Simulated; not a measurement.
# Which axis? Three views of In₂Se₃

In₂Se₃ (space group P6₁, No. 169), with a = 7.352 Å and c = 19.933 Å. This is the relaxed structure, by PBE.

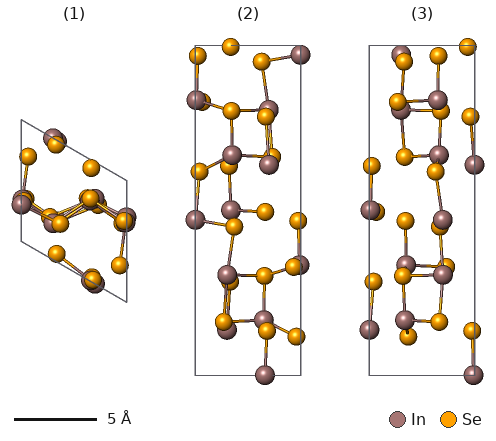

**Which panel looks down c?** Panel (1). Down c the outline of a hexagonal cell is a rhombus with angles of 60° and 120°, 7.35 Å on a side. The other two show rectangles of 6.37 by 19.93 Å, since a and b make an angle of 120° and so one of them is seen foreshortened.

The structure is taken as given: this run doesn't tell whether it is the form that the compound takes at room conditions.

Cost of the run (cell relaxation, PBE, In2Se3, 30 atoms, k-mesh 4×4×2, cutoff 420 eV): 8.1 min of wall time on 4 threads of Arm Neoverse V1, shared host.
